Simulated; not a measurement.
# AlP+ (doublet): one geometry, many settings at distance Al1–P2 = 2.381 Å

Aim: run AlP+ (doublet) at one geometry under a spread of methods and options, and see what each costs and gives.

Computed with an electronic-structure code, Gaussian basis. Level: the settings change from run to run.

22 further runs of the same task are left out: 8 for a known fault of the program, 1 for a mislabelled method, 9 that didn't finish, 4 set aside as unsound or not needed.

## 1. The geometry

The geometry derives from a PBE0/def2-TZVP stationary point (not a proven minimum). One bond is set to the value named and the two fragments are kept rigid.

2 atoms, charge 1, spin multiplicity 2.

Atoms are counted from 1 here; the program's logs count them from 0.

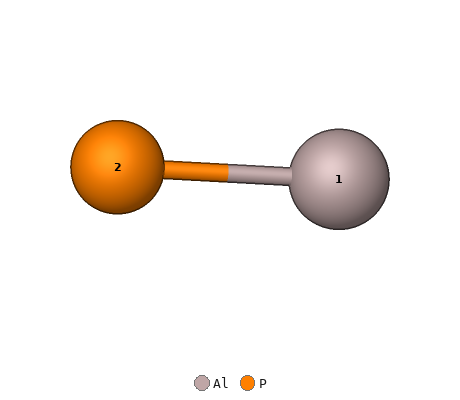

The structure; aluminium light grey, phosphorus orange; atoms are numbered from 1 in the order of the file.

## 2. NEVPT4(SD)(3,2)/6-31G

Input file in.yaml:

```yaml
crystal:
  periodic: [false, false, false]
  atoms:
    - {symbol: Al, position_ang: [0.000000, 0.000000, 0.000000]}
    - {symbol: P, position_ang: [0.000000, 0.000000, 2.380600]}
basis:
  gaussian: {orbitals: 6-31G}
total_charge: 1
magnetization: {spin_polarized: false, initial_magnetization: 1}
correlation: {method: fic_nevpt4_sd, electrons: outside_noble_gas, active_space: {window: {electrons: 3, orbitals: 2}}}
accuracy: high
```

Started as:

```
> dft run in.yaml --threads 1 --pin off --events-out ev --progress --plain --max-ram 2393MiB
```

What it wrote:

```text
Functional definition: HF
  name "HF"
  cite "Fock, Z. Phys. 61, 126 (1930) doi:10.1007/BF01340294"
  parent pbe
  exchange = exact_x
  correlation = 0
510 factors; integrals over basis functions are off by at most 2.8e-9 eV
mean field evaluation 1: about -15840.4029 eV, gradient 2.0e1 eV
mean field evaluation 2: about -15840.4072 eV, gradient 2.0e1 eV
mean field evaluation 4: about -15843.0635 eV, gradient 5.8e0 eV
mean field evaluation 8: about -15843.3971 eV, gradient 2.8e-2 eV
mean field evaluation 16: about -15840.4029 eV, gradient 2.0e1 eV
mean field evaluation 32: about -15843.1564 eV, gradient 3.9e-4 eV
mean field evaluation 64: about -15843.3122 eV, gradient 2.5e-8 eV
mean field evaluation 96: about -15843.3926 eV, gradient 6.0e-1 eV
mean field evaluation 128: about -15843.2979 eV, gradient 3.9e-1 eV
mean field evaluation 160: about -15840.9610 eV, gradient 4.8e0 eV
mean field evaluation 192: about -15843.3122 eV, gradient 5.3e-6 eV
mean field -15843.40910669 eV, -582.2345456224 hartree, gradient 1.8e-8 eV, S^2 0.750000; 17 other end points of the search recorded, 0 dependent functions left out
reference -15843.39716376 eV, -582.2341067278 hartree; 14, 13 occupied and 12, 13 virtual orbitals, 510 factors
state -15843.40910669 eV, -582.2345456224 hartree
state -15843.40910669 eV, -582.2345456224 hartree; corrected -15845.66515451 eV, -582.3174538507 hartree
state -15843.39716376 eV, -582.2341067278 hartree
state -15843.39716376 eV, -582.2341067278 hartree; corrected -15845.52156275 eV, -582.3121769509 hartree
state -15843.40910669 eV, -582.2345456224 hartree; corrected -15845.66515451 eV, -582.3174538507 hartree
2 active orbitals were swapped for others, from the solution at -15843.39716376 eV, -582.2341067278 hartree to that at -15843.40910669 eV, -582.2345456224 hartree; typed "places" are swapped only where nearly empty or full, and so, without "given_window_search", are "orbital_numbers", "shells" and a window whose orbitals a file names under [Active]
WARN: 1 active orbitals are nearly empty or full. The corrections depend on them more than the energy does, and are more stable in an active space without them
Total energy: -15845.66515451 eV, -582.3174538507 hartree
```

Run time: 3 s. Hardware: 1 thread of Arm Neoverse V1, shared host.

From the report: 2 determinants; active occupations 2.00, 1.00. The report marks this result as in doubt.

## 3. HF/cc-pVDZ

Input file in.yaml:

```yaml
crystal:
  periodic: [false, false, false]
  atoms:
    - {symbol: Al, position_ang: [0.000000, 0.000000, 0.000000]}
    - {symbol: P, position_ang: [0.000000, 0.000000, 2.380600]}
basis:
  gaussian: {orbitals: cc-pVDZ}
total_charge: 1
magnetization: {spin_polarized: false, initial_magnetization: 1}
hamiltonian: {xc: hf}
output: {orbitals: {seedname: orbitals}}
```

Same command.

What it wrote:

```text
Functional definition: HF
  name "HF"
  cite "Fock, Z. Phys. 61, 126 (1930) doi:10.1007/BF01340294"
  parent pbe
  exchange = exact_x
  correlation = 0
374 factors; integrals over basis functions are off by at most 7.2e-4 eV
mean field evaluation 1: about -15842.1944 eV, gradient 2.0e1 eV
mean field evaluation 2: about -15842.2820 eV, gradient 2.0e1 eV
mean field evaluation 4: about -15844.6632 eV, gradient 5.6e0 eV
mean field evaluation 8: about -15844.9911 eV, gradient 4.4e-1 eV
mean field evaluation 16: about -15845.0077 eV, gradient 7.6e-4 eV
mean field evaluation 32: about -15844.8569 eV, gradient 9.2e-1 eV
mean field evaluation 64: about -15844.7734 eV, gradient 1.3e0 eV
mean field evaluation 96: about -15844.7184 eV, gradient 2.6e-2 eV
mean field evaluation 128: about -15844.2560 eV, gradient 9.4e0 eV
mean field evaluation 160: about -15834.5146 eV, gradient 2.0e1 eV
mean field evaluation 192: about -15838.4606 eV, gradient 6.8e0 eV
mean field -15845.00765484 eV, -582.2932911833 hartree, gradient 3.4e-5 eV, S^2 0.750000; 7 other end points of the search recorded, 0 dependent functions left out
reference -15845.00765484 eV, -582.2932911833 hartree; 14, 13 occupied and 22, 23 virtual orbitals, 374 factors
Total energy: -15845.00765484 eV, -582.2932911833 hartree
```

Run time: 0.81 s. Hardware: 1 thread of Arm Neoverse V1, shared host.

## 4. CCSDT(Q)/cc-pVDZ

Input file in.yaml:

```yaml
crystal:
  periodic: [false, false, false]
  atoms:
    - {symbol: Al, position_ang: [0.000000, 0.000000, 0.000000]}
    - {symbol: P, position_ang: [0.000000, 0.000000, 2.380600]}
basis:
  gaussian: {orbitals: cc-pVDZ}
total_charge: 1
magnetization: {spin_polarized: true, initial_magnetization: 1}
hamiltonian: {xc: {name: PBE0}}
correlation: {method: ccsdt_q, electrons: valence}
```

Same command.

What it wrote:

```text
Functional definition: PBE0
  name "PBE0"
  cite "Adamo & Barone, J. Chem. Phys. 110, 6158 (1999) doi:10.1063/1.478522"
  cite "Perdew, Burke & Ernzerhof, Phys. Rev. Lett. 77, 3865 (1996) doi:10.1103/PhysRevLett.77.3865"
  parent pbe
  parameter a = 0.25
  parameter kappa = 0.804
  parameter beta = 0.06672455060314922
  exchange = (1 - a)*pbe_x(kappa = kappa, mu = beta*pi^2/3) + a*exact_x
  correlation = pbe_c(beta = beta)
657 factors; integrals over basis functions are off by at most 1.1e-7 eV
mean field evaluation 1: about -15860.1218 eV, gradient 2.5e1 eV
mean field evaluation 2: about -15860.1645 eV, gradient 2.5e1 eV
mean field evaluation 4: about -15867.5061 eV, gradient 5.0e0 eV
mean field evaluation 8: about -15867.7344 eV, gradient 4.1e-1 eV
mean field evaluation 16: about -15867.7449 eV, gradient 2.4e-3 eV
mean field evaluation 32: about -15868.8578 eV, gradient 3.7e-6 eV
mean field evaluation 64: about -15867.7523 eV, gradient 5.4e-1 eV
mean field evaluation 96: about -15858.8493 eV, gradient 6.5e0 eV
mean field evaluation 128: about -15867.5083 eV, gradient 2.1e0 eV
mean field -15868.85775805 eV, -583.1697663103 hartree, gradient 1.8e-6 eV, S^2 1.771553; 9 other end points of the search recorded, 0 dependent functions left out
10 core orbitals not correlated: weight in the atoms' cores, before any rotation towards them, 1.000 or more for the frozen orbitals, at most 0.000 for the correlated occupied ones
reference -15846.64483785 eV, -582.3534565492 hartree; 4, 3 occupied and 22, 23 virtual orbitals, 657 factors
second order -2.63662150 eV of doubles, -0.11964775 eV of singles
cycle   1  -3.20475343 eV  change   -4.5e-1 eV  update   7.2e-2
cycle   2  -3.47168621 eV  change   -2.7e-1 eV  update   3.9e-2
cycle   3  -3.55779745 eV  change   -8.6e-2 eV  update   2.6e-2
cycle   4  -3.58325763 eV  change   -2.5e-2 eV  update   2.0e-2
cycle   5  -3.59872474 eV  change   -1.5e-2 eV  update   1.9e-2
cycle   6  -3.62224228 eV  change   -2.4e-2 eV  update   1.8e-2
cycle   7  -3.65753114 eV  change   -3.5e-2 eV  update   1.8e-2
cycle   8  -3.71501897 eV  change   -5.7e-2 eV  update   1.7e-2
cycle   9  -3.85842661 eV  change   -1.4e-1 eV  update   1.6e-2
cycle  10  -3.93075339 eV  change   -7.2e-2 eV  update   1.0e-2
cycle  11  -3.94948537 eV  change   -1.9e-2 eV  update   5.1e-3
cycle  12  -3.96004219 eV  change   -1.1e-2 eV  update   3.1e-3
cycle  13  -3.96552497 eV  change   -5.5e-3 eV  update   1.6e-3
cycle  14  -3.95612357 eV  change    9.4e-3 eV  update   9.3e-4
cycle  15  -3.96808510 eV  change   -1.2e-2 eV  update   7.6e-4
cycle  16  -3.95693968 eV  change    1.1e-2 eV  update   7.6e-4
cycle  17  -3.96174185 eV  change   -4.8e-3 eV  update   5.2e-4
cycle  18  -3.96161575 eV  change    1.3e-4 eV  update   7.6e-5
cycle  19  -3.96168641 eV  change   -7.1e-5 eV  update   3.9e-5
cycle  20  -3.96167807 eV  change    8.3e-6 eV  update   2.2e-5
cycle  21  -3.96168457 eV  change   -6.5e-6 eV  update   1.4e-5
cycle  22  -3.96168777 eV  change   -3.2e-6 eV  update   8.0e-6
cycle  23  -3.96168543 eV  change    2.3e-6 eV  update   4.9e-6
cycle  24  -3.96168556 eV  change   -1.3e-7 eV  update   2.8e-6
cycle  25  -3.96168591 eV  change   -3.5e-7 eV  update   1.8e-6
cycle  26  -3.96168491 eV  change    9.9e-7 eV  update   1.1e-6
cycle  27  -3.96168542 eV  change   -5.1e-7 eV  update   5.8e-7
cycle  28  -3.96168577 eV  change   -3.5e-7 eV  update   3.8e-7
cycle  29  -3.96168618 eV  change   -4.1e-7 eV  update   2.4e-7
cycle  30  -3.96168624 eV  change   -5.8e-8 eV  update   1.3e-7
perturbative correction -0.17643401 eV, -0.0064838302 hartree
WARN: the results are in doubt because among natural orbitals full CI differs from the method by +0.903 eV
Total energy: -15850.78295810 eV, -582.5055296635 hartree
In doubt: among natural orbitals full CI differs from the method by +0.903 eV
```

Wall time 11 s (1 thread of Arm Neoverse V1, shared host).

From the report: ⟨S²⟩ of the determinant 1.772 (pure doublet: 0.75); correlation -4.1381 eV; T1 0.029; largest double amplitude 0.60. The determinant is far from a pure spin state, so its energy mixes those of several spin states (harmless only where they are near-degenerate, as at dissociation). The orbitals are Kohn-Sham ones, so correlation energy and T1 don't compare with those on Hartree-Fock orbitals. The program marks this result as in doubt; its last lines say why.

## 5. CASSCF(15,9)/6-31G*

Input file in.yaml:

```yaml
crystal:
  periodic: [false, false, false]
  atoms:
    - {symbol: Al, position_ang: [0.000000, 0.000000, 0.000000]}
    - {symbol: P, position_ang: [0.000000, 0.000000, 2.380600]}
basis:
  gaussian: {orbitals: "6-31G*"}
total_charge: 1
magnetization: {spin_polarized: false, initial_magnetization: 1}
correlation: {active_space: {window: {electrons: 15, orbitals: 9}, states: [{multiplicity: 2, weights: [1, 1, 0.5]}], root: 2}}
accuracy: high
```

The command is unchanged.

What it wrote:

```text
Functional definition: HF
  name "HF"
  cite "Fock, Z. Phys. 61, 126 (1930) doi:10.1007/BF01340294"
  parent pbe
  exchange = exact_x
  correlation = 0
615 factors; integrals over basis functions are off by at most 4.1e-9 eV
mean field evaluation 1: about -15841.0734 eV, gradient 2.0e1 eV
mean field evaluation 2: about -15841.0875 eV, gradient 2.0e1 eV
mean field evaluation 4: about -15843.6784 eV, gradient 5.7e0 eV
mean field evaluation 8: about -15844.0102 eV, gradient 4.0e-1 eV
mean field evaluation 16: about -15844.0240 eV, gradient 1.4e-5 eV
mean field evaluation 32: about -15840.1104 eV, gradient 2.0e1 eV
mean field evaluation 64: about -15843.8031 eV, gradient 2.2e-8 eV
mean field evaluation 96: about -15842.2850 eV, gradient 9.2e0 eV
mean field evaluation 128: about -15843.7829 eV, gradient 4.4e-4 eV
mean field evaluation 160: about -15843.8029 eV, gradient 1.5e-1 eV
mean field evaluation 192: about -15843.7829 eV, gradient 2.6e-2 eV
mean field -15844.02399615 eV, -582.2571423933 hartree, gradient 5.5e-8 eV, S^2 0.750000; 15 other end points of the search recorded, 0 dependent functions left out
reference -15844.02399615 eV, -582.2571423933 hartree; 14, 13 occupied and 24, 25 virtual orbitals, 615 factors
state -15845.39545946 eV, -582.3075427405 hartree
state -15844.56474229 eV, -582.2770144475 hartree
state -15844.56474109 eV, -582.2770144034 hartree
an earlier search ended where averaged states of different weights were degenerate, so these states were given the mean of their weights and the orbitals were optimised with it
Total energy: -15844.56474109 eV, -582.2770144034 hartree
```

Run time: 7 s. Hardware: 1 thread of Arm Neoverse V1, shared host.

From the report: 324 determinants; active occupations (of the averaged states) 2.00, 2.00, 2.00, 2.00, 2.00, 2.00, 1.00, 1.00, 1.00.

## 6. CCSD on UHF/cc-pVTZ

Input file in.yaml:

```yaml
crystal:
  periodic: [false, false, false]
  atoms:
    - {symbol: Al, position_ang: [0.000000, 0.000000, 0.000000]}
    - {symbol: P, position_ang: [0.000000, 0.000000, 2.380600]}
basis:
  gaussian: {orbitals: cc-pVTZ}
total_charge: 1
magnetization: {spin_polarized: true, initial_magnetization: 1}
correlation: {method: ccsd, electrons: valence, diis_vectors: 12}
```

Launched as before.

What it wrote:

```text
Functional definition: HF
  name "HF"
  cite "Fock, Z. Phys. 61, 126 (1930) doi:10.1007/BF01340294"
  parent pbe
  exchange = exact_x
  correlation = 0
419 factors; integrals over basis functions are off by at most 1.0e-3 eV
mean field evaluation 1: about -15842.6191 eV, gradient 1.6e1 eV
mean field evaluation 2: about -15842.6261 eV, gradient 1.6e1 eV
mean field evaluation 4: about -15845.3325 eV, gradient 1.6e0 eV
mean field evaluation 8: about -15845.4352 eV, gradient 4.4e-1 eV
mean field evaluation 16: about -15845.6997 eV, gradient 2.2e-1 eV
mean field evaluation 32: about -15847.4049 eV, gradient 1.0e-4 eV
mean field evaluation 64: about -15845.4021 eV, gradient 3.1e-1 eV
mean field evaluation 96: about -15847.1056 eV, gradient 3.8e0 eV
mean field evaluation 128: about -15847.1382 eV, gradient 6.1e-6 eV
mean field evaluation 160: about -15847.1379 eV, gradient 1.6e-1 eV
mean field evaluation 192: about -15845.6842 eV, gradient 1.2e-2 eV
mean field evaluation 224: about -15841.1296 eV, gradient 3.0e0 eV
mean field evaluation 256: about -15842.0224 eV, gradient 2.1e-3 eV
mean field evaluation 288: about -15845.3886 eV, gradient 1.8e-2 eV
mean field evaluation 320: about -15845.6837 eV, gradient 1.8e-3 eV
mean field evaluation 352: about -15845.3157 eV, gradient 8.5e-3 eV
mean field evaluation 384: about -15844.0433 eV, gradient 6.0e-1 eV
mean field evaluation 416: about -15845.2857 eV, gradient 1.6e0 eV
mean field evaluation 448: about -15845.4173 eV, gradient 2.1e0 eV
mean field evaluation 480: about -15842.4733 eV, gradient 5.2e0 eV
mean field evaluation 512: about -15847.1381 eV, gradient 4.9e-2 eV
mean field evaluation 544: about -15845.6769 eV, gradient 5.3e-1 eV
mean field evaluation 576: about -15844.2089 eV, gradient 1.0e0 eV
mean field evaluation 608: about -15845.4091 eV, gradient 3.1e-1 eV
mean field evaluation 640: about -15845.3555 eV, gradient 1.7e0 eV
mean field evaluation 672: about -15844.0249 eV, gradient 8.0e0 eV
mean field evaluation 704: about -15842.8614 eV, gradient 6.2e-3 eV
mean field evaluation 736: about -15844.9795 eV, gradient 3.6e0 eV
mean field evaluation 768: about -15843.4378 eV, gradient 6.5e0 eV
mean field evaluation 800: about -15844.1640 eV, gradient 7.5e-2 eV
mean field evaluation 832: about -15840.6435 eV, gradient 1.0e1 eV
mean field evaluation 864: about -15847.1382 eV, gradient 7.5e-3 eV
mean field evaluation 896: about -15844.3936 eV, gradient 6.1e0 eV
mean field evaluation 928: about -15847.3049 eV, gradient 7.2e-1 eV
mean field evaluation 960: about -15844.1176 eV, gradient 8.1e0 eV
mean field evaluation 992: about -15845.7052 eV, gradient 6.5e-1 eV
mean field evaluation 1024: about -15845.4221 eV, gradient 2.0e0 eV
mean field evaluation 1056: about -15846.4538 eV, gradient 2.3e0 eV
mean field evaluation 1088: about -15847.4049 eV, gradient 8.5e-3 eV
mean field evaluation 1120: about -15845.3157 eV, gradient 1.5e-3 eV
mean field evaluation 1152: about -15845.6837 eV, gradient 4.5e-6 eV
mean field -15847.40488289 eV, -582.3813876892 hartree, gradient 2.1e-6 eV, S^2 1.838254; 19 other end points of the search recorded, 0 dependent functions left out
determinant -15847.40488289 eV, -582.3813876892 hartree, with singles and doubles -15851.37935335 eV, -582.5274467846 hartree
determinant -15847.13817001 eV, -582.3715861716 hartree, with singles and doubles -15851.21751479 eV, -582.5214993272 hartree
determinant -15846.85372588 eV, -582.3611330427 hartree, with singles and doubles -15851.06878076 eV, -582.5160334526 hartree
determinant -15845.71057461 eV, -582.3191230083 hartree, with singles and doubles -15850.26751759 eV, -582.4865875742 hartree
determinant -15845.68371112 eV, -582.3181357934 hartree, with singles and doubles -15850.38880072 eV, -582.4910446471 hartree
determinant -15845.38868541 eV, -582.3072937984 hartree, with singles and doubles -15850.47609402 eV, -582.4942526168 hartree
determinant -15845.31574367 eV, -582.3046132392 hartree, with singles and doubles -15849.94525371 eV, -582.4747445951 hartree
determinant -15844.30246625 eV, -582.2673759807 hartree, with singles and doubles -15847.93938156 eV, -582.4010301532 hartree
determinant -15844.16458225 eV, -582.2623088371 hartree, with singles and doubles -15848.03452657 eV, -582.4045266678 hartree
determinant -15847.40488289 eV, -582.3813876892 hartree, with singles and doubles -15851.34454291 eV, -582.5261675247 hartree
determinant -15847.13817001 eV, -582.3715861716 hartree, with singles and doubles -15851.18544992 eV, -582.5203209651 hartree
determinant -15846.85372588 eV, -582.3611330427 hartree, with singles and doubles -15851.04074034 eV, -582.5150029862 hartree
10 core orbitals not correlated: weight in the atoms' cores, before any rotation towards them, 1.000 or more for the frozen orbitals, at most 0.000 for the correlated occupied ones
reference -15847.40488289 eV, -582.3813876892 hartree; 4, 3 occupied and 54, 55 virtual orbitals, 419 factors
second order -3.07651133 eV of doubles, -0.00000000 eV of singles
cycle   1  -3.93965948 eV  change    5.4e-7 eV  update   2.1e-6
WARN: the results are in doubt because among natural orbitals full CI differs from the method by +0.306 eV
Total energy: -15851.34454237 eV, -582.5261675049 hartree
In doubt: among natural orbitals full CI differs from the method by +0.306 eV
```

Wall time 18 s (1 thread of Arm Neoverse V1, shared host).

From the report: ⟨S²⟩ of the determinant 1.838 (pure doublet: 0.75); correlation -3.9397 eV; T1 0.027; largest double amplitude 0.07. The determinant is far from a pure spin state, so its energy mixes those of several spin states (harmless only where they are near-degenerate, as at dissociation). Mind the lines of doubt at the end of the log.

## 7. All runs side by side

 † marks a result that the program doubts.

```csv
level,correlated,functions,energy (eV),time
"NEVPT4(SD)(3,2)/6-31G †",outside noble gas,26,-15845.6652,3 s
HF/cc-pVDZ,,36,-15845.0077,0.81 s
CCSDT(Q)/cc-pVDZ (on PBE0 orbitals) †,valence,36,-15850.7830,11 s
"CASSCF(15,9)/6-31G* (excited root 2 of an average)",,38,-15844.5647,7 s
CCSD on UHF/cc-pVTZ †,valence,68,-15851.3445,18 s
```

## 8. What came out

| quantity | value |
| --- | --- |
| runs | 5 |
| quickest | HF/cc-pVDZ, 0.81 s |
| slowest | CCSD on UHF/cc-pVTZ †, 18 s |

**Reading.** Total energies in different bases, with other cores or another treatment of relativity can't be set against each other. CCSD on UHF/cc-pVTZ † took 22 times as long as HF/cc-pVDZ; the jobs differ in more than the method.
